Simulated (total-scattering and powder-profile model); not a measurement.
# What X-rays and neutrons weigh differently in SbO₂

SbO₂ (space group C2/c, No. 15); a = 12.061 Å, b = 4.836 Å, c = 5.383 Å and β = 104.6°. Both functions were computed from this structure, cut at Q = 35 Å⁻¹.

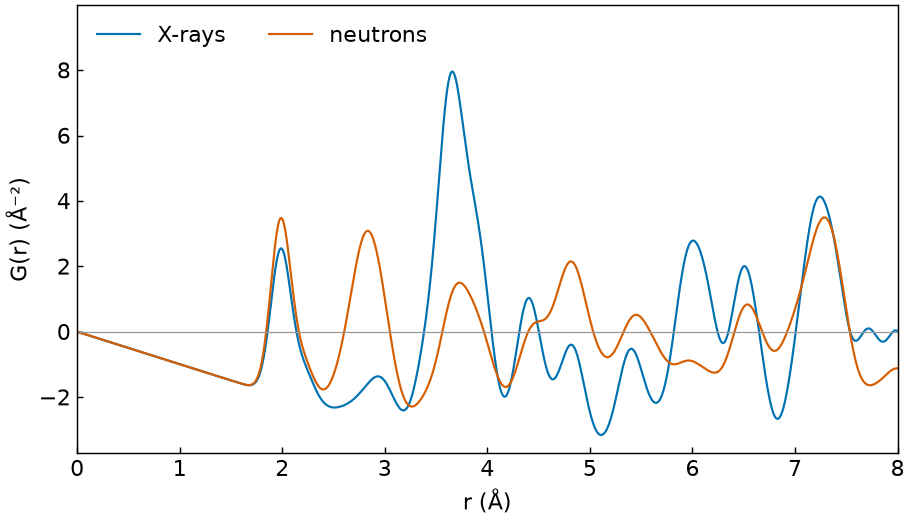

Every pair of atoms contributes at the same distance to both curves, but not with the same weight, since it counts by the product of what both atoms scatter. Sb–Sb pairs, nearest at 3.40 Å, have a weight of 5.21 with X-rays and 0.95 with neutrons (1 would be a pair of average scatterers). X-rays weigh atoms by their electrons (Sb 51 and O 8), neutrons by nuclear scattering lengths (Sb 5.6 fm and O 5.8 fm).
